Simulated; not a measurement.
# YAg4Sb2: geometry relaxation (part 1 of 2)

System: YAg4Sb2 (R-3m, 7 atoms in the cell).
Method: DFT PBEsol, scalar-relativistic, plane waves, PAW, no spin polarisation.

The structure derives from an entry of the Crystallography Open Database. It belongs to a series of runs on one base structure; here: Eu -> Y on all its sites, cell and atoms relaxed. Figures and captions count atoms from 1; the log counts them from 0 in places.

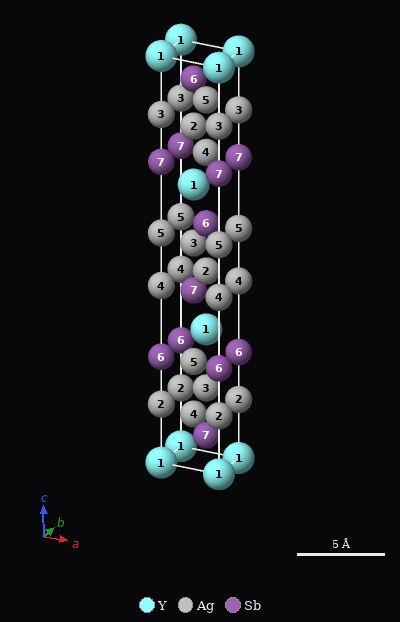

Figure 1. The structure as given in the input (spheres-only view of the cell 3 times as large as that of the calculation, set on its symmetry axes, seen slightly off an axis; atoms are numbered from 1 in the order of the input). An atom can appear more than once, as a periodic image.

Results in brief

```csv
quantity,value
outcome,converged
space group (tolerance 0.01 Å),R-3m (166)
electrons treated,117
free energy,−46702.3265 eV
Fermi energy,15.088 eV
gap on the k-point mesh,none (metallic)
pressure,0.01 GPa
final volume,145.41 Å³
largest force (length of the vector) at the end,0.003 eV/Å
final cell,"a = 8.402 Å, b = 8.402 Å, c = 8.402 Å, α = 31.70°, β = 31.70°, γ = 31.70°"
hardware,"8 threads of Intel Xeon (Sapphire Rapids), 64 GiB of memory available, shared host"
wall time,37 s (CPU time 4.5 min)
peak memory,1.3 GiB
```

Input
```yaml
crystal:
  lattice:
    - [2.3134833208, 1.3356902196, 7.9828042839]
    - [-2.3134833208, 1.3356902196, 7.9828042839]
    - [0.0, -2.6713804345, 7.9828042847]
  atoms:
    - { symbol: "Y", position: [0.0, 0.0, 0.0] }
    - { symbol: Ag, position: [0.1437759192, 0.1437759192, 0.1437759192] }
    - { symbol: Ag, position: [0.8562240808, 0.8562240808, 0.8562240808] }
    - { symbol: Ag, position: [0.4354156636, 0.4354156636, 0.4354156636] }
    - { symbol: Ag, position: [0.5645843364, 0.5645843364, 0.5645843364] }
    - { symbol: Sb, position: [0.2604696606, 0.2604696606, 0.2604696606] }
    - { symbol: Sb, position: [0.7395303394, 0.7395303394, 0.7395303394] }
basis:
  ecutwfc: 420
kpoints:
  mp_grid: { grid: [9, 9, 9] }
hamiltonian:
  xc: pbesol
scf:
  occupations: { method: gaussian, width: 0.05 }
output:
  forces: true
  stress: true
  eigenvalues: true
relax:
  adjacent_minimum: "off"
  f_tol: 0.01
  max_steps: 50
  cell: { stress_tol: 0.1 }
```

Launched with:
```bash
dft run input.yaml --threads 8 --pin off --max-ram 14336MiB --backend cpu --events-out ev --progress --plain --runs-dir out
```

The program's output
```
basis.fft_grid_basis auto: the FFT boxes are laid along the combinations [[1, 0, -1], [0, 1, -1], [0, 0, 1]] of the cell's own vectors, 4.627, 4.627 and 8.418 Å long. The dense box has 32×32×60 points. Along the cell's own vectors, as sized, it would have 60×60×60, 3.52 times as many. Of the 12 symmetry operations that the crystal satisfies within crystal.symmetry.tolerance (time reversal apart; of a slab, those that keep its plane) the dense box along the cell's own vectors carries 12, and the one as laid loses 8 of those. basis.fft_grid_basis: typed keeps the cell's own vectors: state it where this run's energies or levels are differenced outside the engine with another run's, or held beside a run that keeps those vectors.
Engine: dft, x86_64-unknown-linux-gnu
Pseudopotentials: kind: paw
Pseudopotential: Y, paw, valence charge 11, recommended cutoff 420 eV (normal), Y.paw
Pseudopotential: Ag, paw, valence charge 19, recommended cutoff 420 eV (normal), Ag.paw
Pseudopotential: Sb, paw, valence charge 15, recommended cutoff 420 eV (normal), Sb.paw
Functional definition: PBEsol
  exchange = pbesol_x
  correlation = pbesol_c
Crystal: 7 atoms, lattice volume = 148.006 Å³
Basis set: ecut = 420 eV, 2877 PW (Γ), FFT grids on a1−a3, a2−a3, a3, exchange–correlation on 64×64×120 points (8 copies of the dense FFT grid, shifted against one another)
Bands: 71, of which v1, the nominal top of the filled ones, is band 59 counted from 1 (58 counted from 0)
Symmetry: 12 space group operations
Space group: R-3m (ITA 166), of the structure as read, at distance tolerance 5.3e-5 Å
k-points: 85 of 729
Non-local potential: Y, projectors of the file, l = 0: 3, l = 1: 2, l = 2: 2, l = 3: 1
Non-local potential: Ag, projectors of the file, l = 0: 3, l = 1: 2, l = 2: 2, l = 3: 1
Non-local potential: Sb, projectors of the file, l = 0: 2, l = 1: 2, l = 2: 2, l = 3: 2
PAW form: soft (Blöchl's): semilocal exchange-correlation on the pseudo side does not see the compensation charge
PAW frozen core: Y, regenerated for the run's functional, and the local potential with it (the file was generated under x = pbe(κ = 0.804, μ = 0.2195149727645171), c = pbe(β = 0.06672455060314922))
PAW frozen core: Ag, regenerated for the run's functional, and the local potential with it (the file was generated under x = pbe(κ = 0.804, μ = 0.2195149727645171), c = pbe(β = 0.06672455060314922))
PAW frozen core: Sb, regenerated for the run's functional, and the local potential with it (the file was generated under x = pbe(κ = 0.804, μ = 0.2195149727645171), c = pbe(β = 0.06672455060314922))
PAW one-centre angular grid: Y, 590 points (default); XC on 64 Gauss nodes
PAW one-centre angular grid: Ag, 590 points (default); XC on 64 Gauss nodes
PAW one-centre angular grid: Sb, 590 points (default); XC on 64 Gauss nodes
Initial density: superposition of atomic densities (neutral atoms: chi_scale 0, normalization atom), corrected by the library's trained network
Initial wavefunctions: pseudopotential atomic-orbital guess
Functional: x = pbesol(κ = 0.804, μ = 0.12345679012345678), c = pbesol(β = 0.046)
SCF iter   1: F=—  HF=-46702.254916 eV  |F-HF|=—  |Δ(HF+E_count)|=         —  Δρ=6.93e-3  dr2=6.87e-2  ethr=1.77e-3  ⟨swp⟩=6.1  Hψ=22324  notcnv=0  defer=13
preconditioner: auto → Kerker (q_TF=auto, 2.623 Å⁻¹)  [metal: Δε(μ)=0.032 eV  Ē_g=10.037 eV  σ=0.050 eV  W_gap=0.33  n_scr=42 (ndim 8)  ℏωp=24.2 eV  f_vac=0.000  D(μ)=1.80/eV (n_scr^D=2)]
SCF iter   2: F=—  HF=-46702.238311 eV  |F-HF|=—  |Δ(HF+E_count)|=   1.66e-2  Δρ=2.15e-3  dr2=6.58e-3  ethr=5.87e-5  ⟨swp⟩=2.0  Hψ=9701  notcnv=0  defer=343
SCF iter   3: F=—  HF=-46702.237004 eV  |F-HF|=—  |Δ(HF+E_count)|=   1.31e-3  Δρ=9.98e-4  dr2=1.62e-3  ethr=5.62e-6  ⟨swp⟩=2.7  Hψ=9045  notcnv=0  defer=343
SCF iter   4: F=—  HF=-46702.236693 eV  |F-HF|=—  |Δ(HF+E_count)|=   3.11e-4  Δρ=2.08e-4  dr2=1.31e-4  ethr=1.38e-6  ⟨swp⟩=2.0  Hψ=8018  notcnv=0  defer=343
SCF iter   5: F=—  HF=-46702.236667 eV  |F-HF|=—  |Δ(HF+E_count)|=   2.59e-5  Δρ=7.11e-5  dr2=9.13e-6  ethr=1.12e-7  ⟨swp⟩=2.1  Hψ=8114  notcnv=0  defer=343
SCF iter   6: F=—  HF=-46702.236665 eV  |F-HF|=—  |Δ(HF+E_count)|=   2.08e-6  Δρ=2.29e-5  dr2=1.03e-6  ethr=7.80e-9  ⟨swp⟩=2.0  Hψ=7986  notcnv=0  defer=343
SCF iter   7: F=—  HF=-46702.236665 eV  |F-HF|=—  |Δ(HF+E_count)|=   1.22e-7  Δρ=1.40e-5  dr2=2.82e-7  ethr=8.84e-10  ⟨swp⟩=2.0  Hψ=9715  notcnv=0  defer=343
SCF iter   8: F=-46702.236665 eV  HF=-46702.236665 eV  |F-HF|=3.49e-8  |Δ(HF+E_count)|=   6.08e-8  Δρ=3.81e-6  dr2=4.91e-8  ethr=8.55e-11  ⟨swp⟩=8.8  Hψ=23474  notcnv=0
SCF 1 converged in 8 iterations: F = -46702.236665 eV  dr2 = 4.91e-8
  greatest PAW one-centre occupation: 1.001 electrons in one spin orbital (limit 2), on the Ag atom at site 4 (counted from 0), in its partial waves of l = 0
relax step   1: F+E_penalty+E_count = -46702.23666496 eV  Δ(F+E_penalty+E_count) = +0.000e0 eV  max|allowed force component| = 5.556e-1 eV/Å  Δτ_max = 0.0000 Å  P = -1.184 GPa  Ω = 148.006 Å³  (8 SCF iters, dr2 threshold 1.00e-7 eV, accepted)
Crystal: 7 atoms, lattice volume = 142.434 Å³
Basis set: ecut = 420 eV, 2811 PW (Γ), FFT grids on a1−a3, a2−a3, a3, exchange–correlation on 64×64×120 points (8 copies of the dense FFT grid, shifted against one another)
Initial density: handed on by an earlier stage of this run
Initial wavefunctions: those handed on with the density
iter 1 solved again at ethr=1.51e-4 eV; its pass at ethr=3.10e-3 eV (dr2=1.77e-1 eV) is discarded
SCF iter   1: F=—  HF=-46702.309221 eV  |F-HF|=—  |Δ(HF+E_count)|=         —  Δρ=7.86e-3  dr2=1.77e-1  ethr=1.51e-4  ⟨swp⟩=2.1  Hψ=27022  notcnv=0
preconditioner: auto → Kerker (q_TF=auto, 2.640 Å⁻¹)  [metal: Δε(μ)=0.026 eV  Ē_g=10.137 eV  σ=0.050 eV  W_gap=0.28  n_scr=36 (ndim 8)  ℏωp=24.7 eV  f_vac=0.000  D(μ)=1.55/eV (n_scr^D=2)]
SCF iter   2: F=—  HF=-46702.282104 eV  |F-HF|=—  |Δ(HF+E_count)|=   2.71e-2  Δρ=4.46e-3  dr2=5.92e-2  ethr=1.51e-4  ⟨swp⟩=2.0  Hψ=7079  notcnv=0
SCF iter   3: F=—  HF=-46702.269609 eV  |F-HF|=—  |Δ(HF+E_count)|=   1.25e-2  Δρ=1.15e-3  dr2=5.03e-3  ethr=5.06e-5  ⟨swp⟩=2.0  Hψ=7419  notcnv=0
SCF iter   4: F=—  HF=-46702.268969 eV  |F-HF|=—  |Δ(HF+E_count)|=   6.39e-4  Δρ=4.18e-4  dr2=6.50e-4  ethr=4.30e-6  ⟨swp⟩=2.0  Hψ=7742  notcnv=0
SCF iter   5: F=—  HF=-46702.268852 eV  |F-HF|=—  |Δ(HF+E_count)|=   1.17e-4  Δρ=1.63e-4  dr2=7.08e-5  ethr=5.55e-7  ⟨swp⟩=2.8  Hψ=8471  notcnv=0
SCF iter   6: F=—  HF=-46702.268843 eV  |F-HF|=—  |Δ(HF+E_count)|=   8.74e-6  Δρ=7.57e-5  dr2=1.87e-5  ethr=6.05e-8  ⟨swp⟩=2.1  Hψ=9486  notcnv=0
SCF iter   7: F=—  HF=-46702.268840 eV  |F-HF|=—  |Δ(HF+E_count)|=   3.13e-6  Δρ=2.64e-5  dr2=1.75e-6  ethr=1.60e-8  ⟨swp⟩=2.1  Hψ=10122  notcnv=0
SCF iter   8: F=-46702.268840 eV  HF=-46702.268840 eV  |F-HF|=2.09e-7  |Δ(HF+E_count)|=   2.56e-7  Δρ=1.05e-5  dr2=3.42e-7  ethr=5.98e-10  ⟨swp⟩=5.6  Hψ=21610  notcnv=0
SCF 2 converged in 8 iterations: F = -46702.268840 eV  dr2 = 3.42e-7
relax step   2: F+E_penalty+E_count = -46702.26883965 eV  Δ(F+E_penalty+E_count) = -3.217e-2 eV  max|allowed force component| = 4.720e-1 eV/Å  Δτ_max = 0.1949 Å  P = +1.244 GPa  Ω = 142.434 Å³  energy of the carried Pulay correction = +1.387e-3 eV  (8 SCF iters, dr2 threshold 7.00e-7 eV, accepted)
Crystal: 7 atoms, lattice volume = 144.442 Å³
Basis set: ecut = 420 eV, 2817 PW (Γ), FFT grids on a1−a3, a2−a3, a3, exchange–correlation on 64×64×120 points (8 copies of the dense FFT grid, shifted against one another)
iter 1 solved again at ethr=3.26e-5 eV; its pass at ethr=3.10e-3 eV (dr2=3.82e-2 eV) is discarded
SCF iter   1: F=—  HF=-46702.334565 eV  |F-HF|=—  |Δ(HF+E_count)|=         —  Δρ=4.04e-3  dr2=4.01e-2  ethr=3.26e-5  ⟨swp⟩=2.2  Hψ=26913  notcnv=0
preconditioner: auto → Kerker (q_TF=auto, 2.634 Å⁻¹)  [metal: Δε(μ)=0.028 eV  Ē_g=10.223 eV  σ=0.050 eV  W_gap=0.30  n_scr=36 (ndim 8)  ℏωp=24.5 eV  f_vac=0.000  D(μ)=1.36/eV (n_scr^D=2)]
SCF iter   2: F=—  HF=-46702.327070 eV  |F-HF|=—  |Δ(HF+E_count)|=   7.49e-3  Δρ=2.27e-3  dr2=1.41e-2  ethr=3.26e-5  ⟨swp⟩=1.0  Hψ=6036  notcnv=0
SCF iter   3: F=—  HF=-46702.323479 eV  |F-HF|=—  |Δ(HF+E_count)|=   3.59e-3  Δρ=5.87e-4  dr2=1.20e-3  ethr=1.21e-5  ⟨swp⟩=2.0  Hψ=8035  notcnv=0
SCF iter   4: F=—  HF=-46702.323305 eV  |F-HF|=—  |Δ(HF+E_count)|=   1.73e-4  Δρ=2.25e-4  dr2=2.19e-4  ethr=1.03e-6  ⟨swp⟩=2.2  Hψ=8110  notcnv=0
SCF iter   5: F=—  HF=-46702.323270 eV  |F-HF|=—  |Δ(HF+E_count)|=   3.50e-5  Δρ=7.91e-5  dr2=3.14e-5  ethr=1.87e-7  ⟨swp⟩=2.3  Hψ=8650  notcnv=0
SCF iter   6: F=—  HF=-46702.323267 eV  |F-HF|=—  |Δ(HF+E_count)|=   3.75e-6  Δρ=3.45e-5  dr2=4.47e-6  ethr=2.68e-8  ⟨swp⟩=2.9  Hψ=10156  notcnv=0
SCF iter   7: F=-46702.323266 eV  HF=-46702.323266 eV  |F-HF|=2.47e-7  |Δ(HF+E_count)|=   7.87e-7  Δρ=1.27e-5  dr2=4.02e-7  ethr=5.98e-10  ⟨swp⟩=4.0  Hψ=23845  notcnv=0
SCF 3 converged in 7 iterations: F = -46702.323266 eV  dr2 = 4.02e-7
relax step   3: F+E_penalty+E_count = -46702.32326568 eV  Δ(F+E_penalty+E_count) = -5.443e-2 eV  max|allowed force component| = 6.656e-2 eV/Å  Δτ_max = 0.0859 Å  P = +0.465 GPa  Ω = 144.442 Å³  energy of the carried Pulay correction = +8.811e-4 eV  (7 SCF iters, dr2 threshold 7.00e-7 eV, accepted)
Crystal: 7 atoms, lattice volume = 145.252 Å³
Basis set: ecut = 420 eV, 2835 PW (Γ), FFT grids on a1−a3, a2−a3, a3, exchange–correlation on 64×64×120 points (8 copies of the dense FFT grid, shifted against one another)
iter 1 solved again at ethr=2.98e-6 eV; its pass at ethr=3.10e-3 eV (dr2=3.48e-3 eV) is discarded
SCF iter   1: F=—  HF=-46702.326961 eV  |F-HF|=—  |Δ(HF+E_count)|=         —  Δρ=9.55e-4  dr2=4.07e-3  ethr=2.98e-6  ⟨swp⟩=2.0  Hψ=25526  notcnv=0
preconditioner: auto → Kerker (q_TF=auto, 2.632 Å⁻¹)  [metal: Δε(μ)=0.021 eV  Ē_g=10.166 eV  σ=0.050 eV  W_gap=0.23  n_scr=36 (ndim 8)  ℏωp=24.5 eV  f_vac=0.000  D(μ)=1.23/eV (n_scr^D=2)]
SCF iter   2: F=—  HF=-46702.326483 eV  |F-HF|=—  |Δ(HF+E_count)|=   4.78e-4  Δρ=4.79e-4  dr2=1.42e-3  ethr=2.98e-6  ⟨swp⟩=1.0  Hψ=6035  notcnv=0
SCF iter   3: F=—  HF=-46702.326285 eV  |F-HF|=—  |Δ(HF+E_count)|=   1.98e-4  Δρ=1.85e-4  dr2=3.20e-4  ethr=1.22e-6  ⟨swp⟩=1.0  Hψ=6038  notcnv=0
SCF iter   4: F=—  HF=-46702.326246 eV  |F-HF|=—  |Δ(HF+E_count)|=   3.94e-5  Δρ=7.75e-5  dr2=2.63e-5  ethr=2.74e-7  ⟨swp⟩=1.8  Hψ=6194  notcnv=0
SCF iter   5: F=—  HF=-46702.326241 eV  |F-HF|=—  |Δ(HF+E_count)|=   5.15e-6  Δρ=3.56e-5  dr2=2.65e-6  ethr=2.25e-8  ⟨swp⟩=2.0  Hψ=8275  notcnv=0
SCF iter   6: F=-46702.326240 eV  HF=-46702.326240 eV  |F-HF|=1.89e-7  |Δ(HF+E_count)|=   4.64e-7  Δρ=1.07e-5  dr2=2.18e-7  ethr=5.98e-10  ⟨swp⟩=6.5  Hψ=23630  notcnv=0
SCF 4 converged in 6 iterations: F = -46702.326240 eV  dr2 = 2.18e-7
relax step   4: F+E_penalty+E_count = -46702.32623997 eV  Δ(F+E_penalty+E_count) = -2.974e-3 eV  max|allowed force component| = 2.957e-2 eV/Å  Δτ_max = 0.0128 Å  P = -0.006 GPa  Ω = 145.252 Å³  energy of the carried Pulay correction = +6.790e-4 eV  (6 SCF iters, dr2 threshold 7.00e-7 eV, accepted)
Crystal: 7 atoms, lattice volume = 145.412 Å³
iter 1 solved again at ethr=7.53e-7 eV; its pass at ethr=3.10e-3 eV (dr2=8.81e-4 eV) is discarded
SCF iter   1: F=—  HF=-46702.327490 eV  |F-HF|=—  |Δ(HF+E_count)|=         —  Δρ=8.73e-4  dr2=1.01e-3  ethr=7.53e-7  ⟨swp⟩=2.9  Hψ=25853  notcnv=0
preconditioner: auto → Kerker (q_TF=auto, 2.631 Å⁻¹)  [metal: Δε(μ)=0.047 eV  Ē_g=10.147 eV  σ=0.050 eV  W_gap=0.48  n_scr=42 (ndim 8)  ℏωp=24.4 eV  f_vac=0.000  D(μ)=1.12/eV (n_scr^D=2)]
SCF iter   2: F=—  HF=-46702.327279 eV  |F-HF|=—  |Δ(HF+E_count)|=   2.12e-4  Δρ=4.93e-4  dr2=3.35e-4  ethr=7.53e-7  ⟨swp⟩=2.4  Hψ=7595  notcnv=0
SCF iter   3: F=—  HF=-46702.327206 eV  |F-HF|=—  |Δ(HF+E_count)|=   7.30e-5  Δρ=1.20e-4  dr2=4.45e-5  ethr=2.86e-7  ⟨swp⟩=2.0  Hψ=8174  notcnv=0
SCF iter   4: F=—  HF=-46702.327191 eV  |F-HF|=—  |Δ(HF+E_count)|=   1.46e-5  Δρ=5.45e-5  dr2=1.17e-5  ethr=3.80e-8  ⟨swp⟩=2.0  Hψ=9765  notcnv=0
SCF iter   5: F=—  HF=-46702.327189 eV  |F-HF|=—  |Δ(HF+E_count)|=   1.80e-6  Δρ=1.82e-5  dr2=1.63e-6  ethr=1.00e-8  ⟨swp⟩=2.1  Hψ=8094  notcnv=0
SCF iter   6: F=—  HF=-46702.327189 eV  |F-HF|=—  |Δ(HF+E_count)|=   2.39e-7  Δρ=7.02e-6  dr2=1.43e-7  ethr=1.39e-9  ⟨swp⟩=2.6  Hψ=9239  notcnv=0
SCF iter   7: F=-46702.327189 eV  HF=-46702.327189 eV  |F-HF|=9.42e-9  |Δ(HF+E_count)|=   2.36e-8  Δρ=2.50e-6  dr2=1.59e-8  ethr=4.67e-11  ⟨swp⟩=4.1  Hψ=18479  notcnv=0
SCF 5 converged in 7 iterations: F = -46702.327189 eV  dr2 = 1.59e-8
relax step   5: F+E_penalty+E_count = -46702.32718902 eV  Δ(F+E_penalty+E_count) = -9.490e-4 eV  max|allowed force component| = 3.098e-3 eV/Å  Δτ_max = 0.0150 Å  P = +0.012 GPa  Ω = 145.412 Å³  energy of the carried Pulay correction = +6.390e-4 eV  (7 SCF iters, dr2 threshold 5.46e-8 eV, accepted)
Initial wavefunctions: pseudopotential atomic-orbital guess (no wavefunctions were taken with the density)
iter 1 solved again at ethr=1.47e-7 eV; its pass at ethr=3.10e-3 eV (dr2=1.72e-4 eV) is discarded
SCF iter   1: F=—  HF=-46702.326514 eV  |F-HF|=—  |Δ(HF+E_count)|=         —  Δρ=3.38e-5  dr2=2.94e-7  ethr=1.47e-7  ⟨swp⟩=3.3  Hψ=36091  notcnv=0
preconditioner: auto → Kerker (q_TF=auto, 2.631 Å⁻¹)  [metal: Δε(μ)=0.046 eV  Ē_g=10.143 eV  σ=0.050 eV  W_gap=0.47  n_scr=42 (ndim 8)  ℏωp=24.4 eV  f_vac=0.000  D(μ)=1.13/eV (n_scr^D=2)]
SCF iter   2: F=—  HF=-46702.326516 eV  |F-HF|=—  |Δ(HF+E_count)|=   1.47e-6  Δρ=1.66e-5  dr2=7.39e-8  ethr=2.51e-10  ⟨swp⟩=2.0  Hψ=11002  notcnv=0
SCF iter   3: F=—  HF=-46702.326516 eV  |F-HF|=—  |Δ(HF+E_count)|=   4.40e-8  Δρ=4.29e-6  dr2=5.92e-9  ethr=6.31e-11  ⟨swp⟩=2.2  Hψ=11006  notcnv=0
SCF iter   4: F=—  HF=-46702.326516 eV  |F-HF|=—  |Δ(HF+E_count)|=   2.67e-9  Δρ=4.31e-7  dr2=5.38e-10  ethr=5.06e-12  ⟨swp⟩=2.1  Hψ=9995  notcnv=0
SCF iter   5: F=-46702.326516 eV  HF=-46702.326516 eV  |F-HF|=6.55e-11  |Δ(HF+E_count)|=  1.46e-11  Δρ=1.55e-7  dr2=8.35e-11  ethr=1.00e-12  ⟨swp⟩=4.7  Hψ=19478  notcnv=0
SCF 6 converged in 5 iterations: F = -46702.326516 eV  dr2 = 8.35e-11
relax step   6: F+E_penalty+E_count = -46702.32651561 eV  Δ(F+E_penalty+E_count) = +6.734e-4 eV  max|allowed force component| = 3.033e-3 eV/Å  Δτ_max = 0.0000 Å  P = +0.014 GPa  Ω = 145.412 Å³  stress off target by 2.88e-2 GPa  SCF on the basis re-selected at this cell (its energy is not comparable with the rows above)  (5 SCF iters)
```

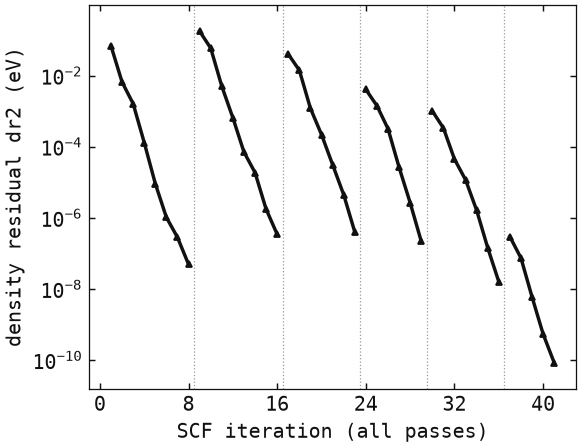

Figure 2. Convergence of the self-consistent field: density residual dr2 against the SCF iteration. The dotted lines part the SCF passes of the relaxation: geometry steps, rejected trials and re-solves on a re-selected basis. The 6 passes take 5 to 8 iterations each, 41 in all.
